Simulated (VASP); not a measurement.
# CdCl₂: electron bands

CdCl₂, trigonal, space group R3̄m (No. 166), with a = 3.850 Å and c = 17.460 Å. These bands were calculated in VASP with the PBEsol functional and spin–orbit coupling (8 × 8 × 8 k-points). Zero is the top of the valence band.

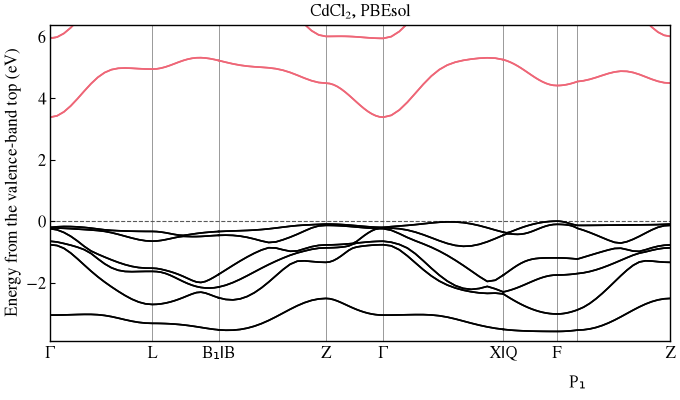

Along this path the valence-band top lies at F and the conduction-band bottom at Γ. That makes an indirect gap of 3.38 eV. Vertical transitions start at 3.58 eV, at Γ. The top valence bands (6 of them) reach down to −3.6 eV. Gaps from PBEsol tend to fall short of measured ones, often by a third or more.

| point | highest filled (eV) | lowest empty (eV) | difference (eV) |
| --- | --- | --- | --- |
| Γ | −0.20 | 3.38 | 3.58 |
| L | −0.33 | 4.95 | 5.28 |
| B₁ | −0.34 | 5.23 | 5.56 |
| B | −0.34 | 5.23 | 5.56 |
| Z | −0.10 | 4.49 | 4.58 |
| X | −0.36 | 5.25 | 5.61 |
| Q | −0.36 | 5.25 | 5.61 |
| F | 0.00 | 4.41 | 4.41 |
| P₁ | −0.14 | 4.54 | 4.68 |

Cost of the run (VASP, SCF and bands, PBEsol, spin-orbit, CdCl2, 3 atoms, k-mesh 8×8×8, cutoff 400 eV): 3.4 min of wall time on 4 MPI ranks of AMD EPYC 9R45 (Zen 5), shared host.
